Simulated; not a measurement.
# Sr2ZnWO5: nudged elastic band (part 1 of 2)

The run: nudged elastic band of Sr2ZnWO5 (defect cell, 9 atoms in the cell). Method and program: DFT with PBE, PAW plane waves, no spin polarisation.

The structure derives from an entry of the Crystallography Open Database. Figures and captions count atoms from 1; the log counts them from 0 in places.

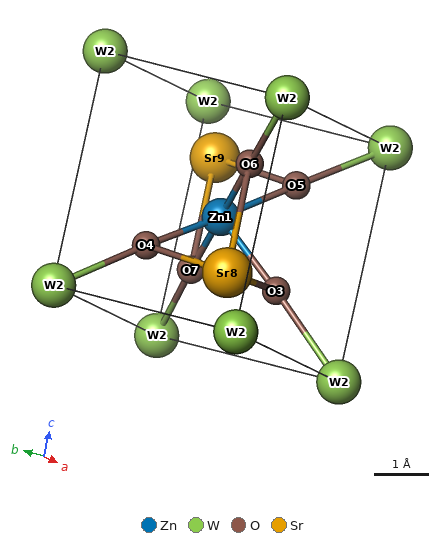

*The structure as given in the input (ball-and-stick view of the cell of the calculation, seen at an oblique angle; atoms are numbered from 1 in the order of the input).*

**Input file**
```yaml
crystal:
  lattice:
    - [0.0, 3.987744, 3.987744]
    - [3.987744, 0.0, 3.987744]
    - [3.987744, 3.987744, 0.0]
  atoms:
    - { symbol: Zn, position: [0.49858619, 0.50128267, 0.49702825] }
    - { symbol: W, position: [0.00088061, -0.0037573, 0.00029026] }
    - { symbol: O, position: [0.72752607, 0.26440495, 0.27793515] }
    - { symbol: O, position: [0.26756033, 0.71991063, 0.28304674] }
    - { symbol: O, position: [0.72811767, 0.27967439, 0.72510039] }
    - { symbol: O, position: [0.27811714, 0.28052717, 0.72086692] }
    - { symbol: O, position: [0.71843324, 0.72575217, 0.27476177] }
    - { symbol: Sr, position: [0.24251901, 0.25171458, 0.25391188] }
    - { symbol: Sr, position: [0.7523805, 0.74903669, 0.75578004] }
kpoints:
  mp_grid: { grid: [3, 3, 3] }
magnetization:
  spin_polarized: false
scf:
  occupations: { method: cold, width: 0.15 }
hamiltonian:
  pseudopotentials: { kind: paw }
  xc: pbe
basis:
  ecutwfc: 420
neb:
  images: 3
  relax_end_points: true
  climbing: true
  f_tol: 0.1
  max_iterations: 40
  order_check: false
  final_atoms:
    - { symbol: Zn, position: [0.49858619, 0.50128267, 0.49702825] }
    - { symbol: W, position: [0.00088061, -0.0037573, 0.00029026] }
    - { symbol: O, position: [0.72752607, 0.26440495, 0.27793515] }
    - { symbol: O, position: [0.26963237, 0.72276165, 0.72700525] }
    - { symbol: O, position: [0.72811767, 0.27967439, 0.72510039] }
    - { symbol: O, position: [0.27811714, 0.28052717, 0.72086692] }
    - { symbol: O, position: [0.71843324, 0.72575217, 0.27476177] }
    - { symbol: Sr, position: [0.24251901, 0.25171458, 0.25391188] }
    - { symbol: Sr, position: [0.7523805, 0.74903669, 0.75578004] }
```

Run as:
```bash
dft run input.yaml --threads 4 --pin off --max-ram 8192MiB --backend cpu --events-out ev --progress --plain --runs-dir out
```

**Output**
```
Warning: neb: disabling space-group detection — the band's intermediate images generally break the endpoint symmetry, so no spatial operation reduces the k-mesh or symmetrises the density, except that a semilocal band can use its path's symmetry ahead of convergence; time reversal is kept, so that k and −k are solved as one point where they differ and the mesh holds both, and exact exchange and, on two spinor components, a DFT+U term hold to it where the run has them: on two components no moment then forms, and a state that bears one, which a typed moment (crystal.atoms[].spin; refused beside efield: under a hybrid functional) reaches, can lie lower, under hf by electronvolts; crystal.symmetry.detect: false (a key that needs symmetry detection or time reversal refuses this as the deck is read) with time_reversal: false beside it drops time reversal too
Engine: dft, aarch64-unknown-linux-gnu
Pseudopotentials: kind: paw
Pseudopotential: Zn, paw, valence charge 12, recommended cutoff 420 eV (normal), Zn.paw
Pseudopotential: W, paw, valence charge 14, recommended cutoff 420 eV (normal), W.paw
Pseudopotential: O, paw, valence charge 6, recommended cutoff 420 eV (normal), O.paw
Pseudopotential: Sr, paw, valence charge 10, recommended cutoff 420 eV (normal), Sr.paw
Functional definition: PBE
  parameter kappa = 0.804
  parameter beta = 0.06672455060314922
  exchange = pbe_x(kappa = kappa, mu = beta*pi^2/3)
  correlation = pbe_c(beta = beta)
parallel-image band execution: 3 concurrent image workers
NEB image 0
Crystal: 9 atoms, lattice volume = 126.827 Å³
Basis set: ecut = 420 eV, 2445 PW (Γ), exchange–correlation on 80×80×80 points (8 copies of the dense FFT grid, shifted against one another)
Bands: 47, of which v1, the nominal top of the filled ones, is band 38 counted from 1 (37 counted from 0)
Symmetry: 1 space group operations
k-points: 14 of 27 (time reversal used)
Non-local potential: Zn, projectors of the file, l = 0: 2, l = 1: 2, l = 2: 3, l = 3: 1
Non-local potential: W, projectors of the file, l = 0: 3, l = 1: 2, l = 2: 2, l = 3: 1
Non-local potential: O, projectors of the file, l = 0: 2, l = 1: 2, l = 2: 1
Non-local potential: Sr, projectors of the file, l = 0: 3, l = 1: 2, l = 2: 2
PAW form: soft (Blöchl's): semilocal exchange-correlation on the pseudo side does not see the compensation charge
PAW one-centre angular grid: Zn, 590 points (default); XC on 64 Gauss nodes
PAW one-centre angular grid: W, 590 points (default); XC on 64 Gauss nodes
PAW one-centre angular grid: O, 110 points (default); XC on 64 Gauss nodes
PAW one-centre angular grid: Sr, 110 points (default); XC on 64 Gauss nodes
Initial density: superposition of atomic densities (neutral atoms: chi_scale 0, normalization atom), corrected by the library's trained network
Initial wavefunctions: pseudopotential atomic-orbital guess
Functional: x = pbe(κ = 0.804, μ = 0.2195149727645171), c = pbe(β = 0.06672455060314922)
SCF iter   1: F=—  HF=-23630.202436 eV  |F-HF|=—  |Δ(HF+E_count)|=         —  Δρ=5.90e-3  dr2=6.85e-2  ethr=1.77e-3  ⟨swp⟩=9.5  Hψ=3321  notcnv=0
preconditioner: auto → Kerker (q_TF=auto, 2.505 Å⁻¹)  [metal: Δε(μ)=0.052 eV  Ē_g=11.884 eV  σ=0.150 eV  W_gap=0.23  n_scr=26 (ndim 8)  ℏωp=26.4 eV  f_vac=0.000  D(μ)=6.31/eV (n_scr^D=58)]
SCF iter   2: F=—  HF=-23630.198203 eV  |F-HF|=—  |Δ(HF+E_count)|=   4.23e-3  S|Δr|=    0.00e0  Δρ=3.06e-3  dr2=2.15e-2  ethr=9.01e-5  ⟨swp⟩=1.7  Hψ=816  notcnv=0
SCF iter   3: F=—  HF=-23630.194957 eV  |F-HF|=—  |Δ(HF+E_count)|=   3.25e-3  S|Δr|=    0.00e0  Δρ=9.09e-4  dr2=1.97e-3  ethr=2.83e-5  ⟨swp⟩=2.0  Hψ=648  notcnv=0
SCF iter   4: F=—  HF=-23630.194604 eV  |F-HF|=—  |Δ(HF+E_count)|=   3.53e-4  S|Δr|=    0.00e0  Δρ=3.31e-4  dr2=3.40e-4  ethr=2.60e-6  ⟨swp⟩=2.0  Hψ=845  notcnv=0
SCF iter   5: F=—  HF=-23630.194548 eV  |F-HF|=—  |Δ(HF+E_count)|=   5.61e-5  S|Δr|=    0.00e0  Δρ=1.07e-4  dr2=1.95e-5  ethr=4.47e-7  ⟨swp⟩=2.1  Hψ=951  notcnv=0
SCF iter   6: F=—  HF=-23630.194631 eV  |F-HF|=—  |Δ(HF+E_count)|=   8.31e-5  S|Δr|=    0.00e0  Δρ=6.18e-5  dr2=4.57e-6  ethr=2.57e-8  ⟨swp⟩=2.0  Hψ=1002  notcnv=0
SCF iter   7: F=—  HF=-23630.194630 eV  |F-HF|=—  |Δ(HF+E_count)|=   1.12e-6  S|Δr|=    0.00e0  Δρ=3.56e-5  dr2=1.24e-6  ethr=6.02e-9  ⟨swp⟩=2.0  Hψ=922  notcnv=0
SCF iter   8: F=—  HF=-23630.194630 eV  |F-HF|=—  |Δ(HF+E_count)|=   2.87e-7  S|Δr|=    0.00e0  Δρ=1.05e-5  dr2=1.85e-7  ethr=1.63e-9  ⟨swp⟩=2.0  Hψ=915  notcnv=0
SCF iter   9: F=-23630.194630 eV  HF=-23630.194630 eV  |F-HF|=6.86e-9  |Δ(HF+E_count)|=   5.68e-9  S|Δr|=    0.00e0  Δρ=3.69e-6  dr2=2.20e-8  ethr=1.32e-10  ⟨swp⟩=4.9  Hψ=2327  notcnv=0
SCF 1 converged in 9 iterations: F = -23630.194630 eV  dr2 = 2.20e-8
  greatest PAW one-centre occupation: 1.000 electrons in one spin orbital (limit 2), on the W atom at site 1 (counted from 0), in its partial waves of l = 0
NSCF: frozen V_eff on 14 k-points
NEB image 4
SCF iter   1: F=—  HF=-23630.312485 eV  |F-HF|=—  |Δ(HF+E_count)|=         —  Δρ=5.97e-3  dr2=6.91e-2  ethr=1.77e-3  ⟨swp⟩=9.5  Hψ=3317  notcnv=0
preconditioner: auto → Kerker (q_TF=auto, 2.505 Å⁻¹)  [metal: Δε(μ)=0.047 eV  Ē_g=11.886 eV  σ=0.150 eV  W_gap=0.21  n_scr=26 (ndim 8)  ℏωp=26.4 eV  f_vac=0.000  D(μ)=6.17/eV (n_scr^D=58)]
SCF iter   2: F=—  HF=-23630.307828 eV  |F-HF|=—  |Δ(HF+E_count)|=   4.66e-3  S|Δr|=    0.00e0  Δρ=3.06e-3  dr2=2.18e-2  ethr=9.09e-5  ⟨swp⟩=1.6  Hψ=803  notcnv=0
SCF iter   3: F=—  HF=-23630.304495 eV  |F-HF|=—  |Δ(HF+E_count)|=   3.33e-3  S|Δr|=    0.00e0  Δρ=8.81e-4  dr2=2.04e-3  ethr=2.86e-5  ⟨swp⟩=2.2  Hψ=715  notcnv=0
SCF iter   4: F=—  HF=-23630.304143 eV  |F-HF|=—  |Δ(HF+E_count)|=   3.52e-4  S|Δr|=    0.00e0  Δρ=3.78e-4  dr2=3.24e-4  ethr=2.68e-6  ⟨swp⟩=2.1  Hψ=932  notcnv=0
SCF iter   5: F=—  HF=-23630.304114 eV  |F-HF|=—  |Δ(HF+E_count)|=   2.95e-5  S|Δr|=    0.00e0  Δρ=2.98e-4  dr2=8.40e-5  ethr=4.26e-7  ⟨swp⟩=2.0  Hψ=930  notcnv=0
SCF iter   6: F=—  HF=-23630.304157 eV  |F-HF|=—  |Δ(HF+E_count)|=   4.35e-5  S|Δr|=    0.00e0  Δρ=8.68e-5  dr2=1.24e-5  ethr=1.10e-7  ⟨swp⟩=2.0  Hψ=926  notcnv=0
SCF iter   7: F=—  HF=-23630.304157 eV  |F-HF|=—  |Δ(HF+E_count)|=   1.26e-7  S|Δr|=    0.00e0  Δρ=2.31e-5  dr2=1.23e-6  ethr=1.64e-8  ⟨swp⟩=2.9  Hψ=1009  notcnv=0
SCF iter   8: F=—  HF=-23630.304157 eV  |F-HF|=—  |Δ(HF+E_count)|=   1.47e-8  S|Δr|=    0.00e0  Δρ=6.89e-6  dr2=1.19e-7  ethr=1.62e-9  ⟨swp⟩=2.9  Hψ=1252  notcnv=0
SCF iter   9: F=-23630.304157 eV  HF=-23630.304157 eV  |F-HF|=3.37e-9  |Δ(HF+E_count)|=   2.16e-9  S|Δr|=    0.00e0  Δρ=2.59e-6  dr2=1.46e-8  ethr=1.32e-10  ⟨swp⟩=4.1  Hψ=2220  notcnv=0
SCF 2 converged in 9 iterations: F = -23630.304157 eV  dr2 = 1.46e-8
[... from here on the iterations of each SCF are left out, up to the last one ...]
NSCF: frozen V_eff on 14 k-points
NEB end point (image 0): max|allowed force component| = 8.562e0 eV/Å (the criterion of neb.relax_end_points is 2.000e-2)
NEB end point (image 4): max|allowed force component| = 8.457e0 eV/Å (the criterion of neb.relax_end_points is 2.000e-2)
NEB image 0, for its relaxation
Initial density: handed on by an earlier stage of this run
Initial wavefunctions: those handed on with the density
preconditioner: auto → Kerker (q_TF=auto, 2.505 Å⁻¹)  [metal: Δε(μ)=0.050 eV  Ē_g=11.916 eV  σ=0.150 eV  W_gap=0.21  n_scr=26 (ndim 8)  ℏωp=26.4 eV  f_vac=0.000  D(μ)=6.23/eV (n_scr^D=58)]
SCF 3 converged in 2 iterations: F = -23630.194630 eV  dr2 = 1.32e-8
NEB image 0, for its relaxation
preconditioner: auto → Kerker (q_TF=auto, 2.505 Å⁻¹)  [metal: Δε(μ)=0.132 eV  Ē_g=12.790 eV  σ=0.150 eV  W_gap=0.42  n_scr=26 (ndim 8)  ℏωp=26.4 eV  f_vac=0.000  D(μ)=5.28/eV (n_scr^D=58)]
SCF 4 converged in 10 iterations: F = -23634.503009 eV  dr2 = 5.42e-8
NEB image 0, for its relaxation
preconditioner: auto → Resta (q_TF=auto, 2.505 Å⁻¹)  ε∞=5.1  [insulator: Δε(μ)=0.646 eV  Ē_g=13.031 eV  σ=0.150 eV  W_gap=1.00  n_scr=26 (ndim 8)  ℏωp=26.4 eV  f_vac=0.000  D(μ)=-0.00/eV (n_scr^D=0)  ε∞_Penn≈5.1]
SCF 5 converged in 17 iterations: F = -23635.887566 eV  dr2 = 6.79e-9
NEB image 0, for its relaxation
preconditioner: auto → Resta (q_TF=auto, 2.505 Å⁻¹)  ε∞=5.2  [insulator: Δε(μ)=0.770 eV  Ē_g=12.917 eV  σ=0.150 eV  W_gap=1.00  n_scr=26 (ndim 8)  ℏωp=26.4 eV  f_vac=0.000  D(μ)=-0.00/eV (n_scr^D=0)  ε∞_Penn≈5.2]
SCF 6 converged in 11 iterations: F = -23636.263354 eV  dr2 = 5.45e-8
NEB image 0, for its relaxation
preconditioner: auto → Resta (q_TF=auto, 2.505 Å⁻¹)  ε∞=5.2  [insulator: Δε(μ)=0.844 eV  Ē_g=12.878 eV  σ=0.150 eV  W_gap=1.00  n_scr=26 (ndim 8)  ℏωp=26.4 eV  f_vac=0.000  D(μ)=0.00/eV (n_scr^D=0)  ε∞_Penn≈5.2]
SCF 7 converged in 10 iterations: F = -23636.496566 eV  dr2 = 3.09e-9
NEB image 0, for its relaxation
preconditioner: auto → Resta (q_TF=auto, 2.505 Å⁻¹)  ε∞=5.2  [insulator: Δε(μ)=1.208 eV  Ē_g=12.885 eV  σ=0.150 eV  W_gap=1.00  n_scr=26 (ndim 8)  ℏωp=26.4 eV  f_vac=0.001  D(μ)=-0.00/eV (n_scr^D=0)  ε∞_Penn≈5.2]
SCF 8 converged in 8 iterations: F = -23636.752528 eV  dr2 = 5.12e-8
NEB image 0, for its relaxation
preconditioner: auto → Resta (q_TF=auto, 2.505 Å⁻¹)  ε∞=5.3  [insulator: Δε(μ)=1.437 eV  Ē_g=12.793 eV  σ=0.150 eV  W_gap=1.00  n_scr=26 (ndim 8)  ℏωp=26.4 eV  f_vac=0.001  D(μ)=-0.00/eV (n_scr^D=0)  ε∞_Penn≈5.3]
SCF 9 converged in 8 iterations: F = -23636.851156 eV  dr2 = 1.14e-8
NEB image 0, for its relaxation
preconditioner: auto → Resta (q_TF=auto, 2.505 Å⁻¹)  ε∞=5.2  [insulator: Δε(μ)=1.468 eV  Ē_g=12.804 eV  σ=0.150 eV  W_gap=1.00  n_scr=26 (ndim 8)  ℏωp=26.4 eV  f_vac=0.001  D(μ)=-0.00/eV (n_scr^D=0)  ε∞_Penn≈5.2]
SCF 10 converged in 7 iterations: F = -23636.866265 eV  dr2 = 4.87e-8
NEB image 0, for its relaxation
preconditioner: auto → Resta (q_TF=auto, 2.505 Å⁻¹)  ε∞=5.3  [insulator: Δε(μ)=1.586 eV  Ē_g=12.760 eV  σ=0.150 eV  W_gap=1.00  n_scr=26 (ndim 8)  ℏωp=26.4 eV  f_vac=0.001  D(μ)=-0.00/eV (n_scr^D=0)  ε∞_Penn≈5.3]
SCF 11 converged in 7 iterations: F = -23636.867436 eV  dr2 = 4.30e-8
NEB image 0, for its relaxation
preconditioner: auto → Resta (q_TF=auto, 2.505 Å⁻¹)  ε∞=5.2  [insulator: Δε(μ)=1.527 eV  Ē_g=12.822 eV  σ=0.150 eV  W_gap=1.00  n_scr=26 (ndim 8)  ℏωp=26.4 eV  f_vac=0.001  D(μ)=-0.00/eV (n_scr^D=0)  ε∞_Penn≈5.2]
SCF 12 converged in 7 iterations: F = -23636.870940 eV  dr2 = 1.56e-8
NEB image 0, for its relaxation
preconditioner: auto → Resta (q_TF=auto, 2.505 Å⁻¹)  ε∞=5.2  [insulator: Δε(μ)=1.503 eV  Ē_g=12.802 eV  σ=0.150 eV  W_gap=1.00  n_scr=26 (ndim 8)  ℏωp=26.4 eV  f_vac=0.001  D(μ)=-0.00/eV (n_scr^D=0)  ε∞_Penn≈5.2]
SCF 13 converged in 7 iterations: F = -23636.872764 eV  dr2 = 2.88e-8
NEB image 0, for its relaxation
preconditioner: auto → Resta (q_TF=auto, 2.505 Å⁻¹)  ε∞=5.3  [insulator: Δε(μ)=1.460 eV  Ē_g=12.770 eV  σ=0.150 eV  W_gap=1.00  n_scr=26 (ndim 8)  ℏωp=26.4 eV  f_vac=0.001  D(μ)=0.00/eV (n_scr^D=0)  ε∞_Penn≈5.3]
SCF 14 converged in 8 iterations: F = -23636.853841 eV  dr2 = 1.64e-8
NEB image 0, for its relaxation
preconditioner: auto → Resta (q_TF=auto, 2.505 Å⁻¹)  ε∞=5.2  [insulator: Δε(μ)=1.496 eV  Ē_g=12.804 eV  σ=0.150 eV  W_gap=1.00  n_scr=26 (ndim 8)  ℏωp=26.4 eV  f_vac=0.001  D(μ)=-0.00/eV (n_scr^D=0)  ε∞_Penn≈5.2]
SCF 15 converged in 8 iterations: F = -23636.873893 eV  dr2 = 1.44e-8
NEB image 0
preconditioner: auto → Resta (q_TF=auto, 2.505 Å⁻¹)  ε∞=5.2  [insulator: Δε(μ)=1.509 eV  Ē_g=12.800 eV  σ=0.150 eV  W_gap=1.00  n_scr=26 (ndim 8)  ℏωp=26.4 eV  f_vac=0.001  D(μ)=-0.00/eV (n_scr^D=0)  ε∞_Penn≈5.2]
SCF 16 converged in 2 iterations: F = -23636.873893 eV  dr2 = 6.69e-9
NSCF: frozen V_eff on 14 k-points
NEB end point (image 0): relaxed in 110 SCF iterations, 6.679263 eV lower, largest move of an atom 0.653 Å; not tested for a saddle point
NEB image 4, for its relaxation
preconditioner: auto → Kerker (q_TF=auto, 2.505 Å⁻¹)  [metal: Δε(μ)=0.045 eV  Ē_g=11.920 eV  σ=0.150 eV  W_gap=0.19  n_scr=26 (ndim 8)  ℏωp=26.4 eV  f_vac=0.000  D(μ)=6.09/eV (n_scr^D=58)]
SCF 17 converged in 2 iterations: F = -23630.304157 eV  dr2 = 1.01e-8
NEB image 4, for its relaxation
preconditioner: auto → Kerker (q_TF=auto, 2.505 Å⁻¹)  [metal: Δε(μ)=0.053 eV  Ē_g=12.830 eV  σ=0.150 eV  W_gap=0.26  n_scr=26 (ndim 8)  ℏωp=26.4 eV  f_vac=0.000  D(μ)=5.06/eV (n_scr^D=50)]
SCF 18 converged in 10 iterations: F = -23634.644901 eV  dr2 = 3.34e-8
NEB image 4, for its relaxation
preconditioner: auto → Resta (q_TF=auto, 2.505 Å⁻¹)  ε∞=5.1  [insulator: Δε(μ)=0.895 eV  Ē_g=12.978 eV  σ=0.150 eV  W_gap=1.00  n_scr=26 (ndim 8)  ℏωp=26.4 eV  f_vac=0.000  D(μ)=-0.00/eV (n_scr^D=0)  ε∞_Penn≈5.1]
SCF 19 converged in 14 iterations: F = -23636.258175 eV  dr2 = 3.86e-8
NEB image 4, for its relaxation
preconditioner: auto → Resta (q_TF=auto, 2.505 Å⁻¹)  ε∞=5.2  [insulator: Δε(μ)=0.750 eV  Ē_g=12.892 eV  σ=0.150 eV  W_gap=1.00  n_scr=26 (ndim 8)  ℏωp=26.4 eV  f_vac=0.001  D(μ)=0.00/eV (n_scr^D=0)  ε∞_Penn≈5.2]
SCF 20 converged in 11 iterations: F = -23636.532663 eV  dr2 = 3.60e-8
NEB image 4, for its relaxation
preconditioner: auto → Resta (q_TF=auto, 2.505 Å⁻¹)  ε∞=5.2  [insulator: Δε(μ)=1.214 eV  Ē_g=12.874 eV  σ=0.150 eV  W_gap=1.00  n_scr=26 (ndim 8)  ℏωp=26.4 eV  f_vac=0.001  D(μ)=-0.00/eV (n_scr^D=0)  ε∞_Penn≈5.2]
SCF 21 converged in 8 iterations: F = -23636.758503 eV  dr2 = 2.04e-8
NEB image 4, for its relaxation
preconditioner: auto → Resta (q_TF=auto, 2.505 Å⁻¹)  ε∞=5.2  [insulator: Δε(μ)=1.569 eV  Ē_g=12.828 eV  σ=0.150 eV  W_gap=1.00  n_scr=26 (ndim 8)  ℏωp=26.4 eV  f_vac=0.001  D(μ)=-0.00/eV (n_scr^D=0)  ε∞_Penn≈5.2]
SCF 22 converged in 8 iterations: F = -23636.860934 eV  dr2 = 4.19e-8
NEB image 4, for its relaxation
preconditioner: auto → Resta (q_TF=auto, 2.505 Å⁻¹)  ε∞=5.3  [insulator: Δε(μ)=1.565 eV  Ē_g=12.776 eV  σ=0.150 eV  W_gap=1.00  n_scr=26 (ndim 8)  ℏωp=26.4 eV  f_vac=0.001  D(μ)=-0.00/eV (n_scr^D=0)  ε∞_Penn≈5.3]
SCF 23 converged in 7 iterations: F = -23636.866912 eV  dr2 = 5.28e-8
NEB image 4, for its relaxation
preconditioner: auto → Resta (q_TF=auto, 2.505 Å⁻¹)  ε∞=5.2  [insulator: Δε(μ)=1.430 eV  Ē_g=12.823 eV  σ=0.150 eV  W_gap=1.00  n_scr=26 (ndim 8)  ℏωp=26.4 eV  f_vac=0.001  D(μ)=0.00/eV (n_scr^D=0)  ε∞_Penn≈5.2]
SCF 24 converged in 7 iterations: F = -23636.867038 eV  dr2 = 4.84e-8
NEB image 4, for its relaxation
preconditioner: auto → Resta (q_TF=auto, 2.505 Å⁻¹)  ε∞=5.2  [insulator: Δε(μ)=1.505 eV  Ē_g=12.799 eV  σ=0.150 eV  W_gap=1.00  n_scr=26 (ndim 8)  ℏωp=26.4 eV  f_vac=0.001  D(μ)=-0.00/eV (n_scr^D=0)  ε∞_Penn≈5.2]
SCF 25 converged in 7 iterations: F = -23636.873800 eV  dr2 = 1.47e-8
NEB image 4, for its relaxation
preconditioner: auto → Resta (q_TF=auto, 2.505 Å⁻¹)  ε∞=5.2  [insulator: Δε(μ)=1.491 eV  Ē_g=12.798 eV  σ=0.150 eV  W_gap=1.00  n_scr=26 (ndim 8)  ℏωp=26.4 eV  f_vac=0.001  D(μ)=0.00/eV (n_scr^D=0)  ε∞_Penn≈5.2]
SCF 26 converged in 6 iterations: F = -23636.874002 eV  dr2 = 9.30e-9
NEB image 4
SCF 27 converged in 2 iterations: F = -23636.874002 eV  dr2 = 4.42e-9
NSCF: frozen V_eff on 14 k-points
NEB end point (image 4): relaxed in 80 SCF iterations, 6.569844 eV lower, largest move of an atom 0.627 Å; not tested for a saddle point
NEB image 1
preconditioner: auto → Resta (q_TF=auto, 2.505 Å⁻¹)  ε∞=5.2  [insulator: Δε(μ)=0.187 eV  Ē_g=12.931 eV  σ=0.150 eV  W_gap=0.73  n_scr=26 (ndim 8)  ℏωp=26.4 eV  f_vac=0.000  D(μ)=1.23/eV (n_scr^D=0)  ε∞_Penn≈5.2]
SCF 28 converged in 8 iterations: F = -23630.371704 eV  dr2 = 5.72e-8
NEB image 2
preconditioner: auto → LDOS  [metal: Δε(μ)=0.435 eV  Ē_g=13.908 eV  σ=0.150 eV  W_gap=0.48  n_scr=26 (ndim 8)  ℏωp=26.4 eV  f_vac=0.138  D(μ)=1.68/eV (n_scr^D=8)  β→1.0]
SCF 29 converged in 19 iterations: F = -23560.605702 eV  dr2 = 4.18e-8
NEB image 3
preconditioner: auto → Resta (q_TF=auto, 2.505 Å⁻¹)  ε∞=5.2  [insulator: Δε(μ)=0.178 eV  Ē_g=12.942 eV  σ=0.150 eV  W_gap=0.70  n_scr=26 (ndim 8)  ℏωp=26.4 eV  f_vac=0.000  D(μ)=1.30/eV (n_scr^D=0)  ε∞_Penn≈5.2]
SCF 30 converged in 8 iterations: F = -23629.563828 eV  dr2 = 6.09e-8
NEB iter   1: max|band force component| = 2.542e2 eV/Å  barrier→ = 76.2682 eV  barrier← = 76.2683 eV  Δτ_max = 0.1968 Å  (57 SCF iters)
NEB image 1
preconditioner: auto → Resta (q_TF=auto, 2.505 Å⁻¹)  ε∞=5.2  [insulator: Δε(μ)=0.184 eV  Ē_g=12.847 eV  σ=0.150 eV  W_gap=0.76  n_scr=26 (ndim 8)  ℏωp=26.4 eV  f_vac=0.001  D(μ)=0.98/eV (n_scr^D=0)  ε∞_Penn≈5.2]
SCF 31 converged in 9 iterations: F = -23634.006669 eV  dr2 = 7.66e-9
NEB image 2
preconditioner: auto → Resta (q_TF=auto, 2.505 Å⁻¹)  ε∞=4.7  [insulator: Δε(μ)=1.030 eV  Ē_g=13.705 eV  σ=0.150 eV  W_gap=1.00  n_scr=26 (ndim 8)  ℏωp=26.4 eV  f_vac=0.004  D(μ)=0.00/eV (n_scr^D=0)  ε∞_Penn≈4.7]
SCF 32 converged in 11 iterations: F = -23610.160392 eV  dr2 = 3.33e-10
```

Cost: the run behind this (9 atoms in its input) took 3.5 min of wall time on 4 threads of Arm Neoverse V2, with a peak memory of 0.83 GiB. The host was shared, and the program was a development build.
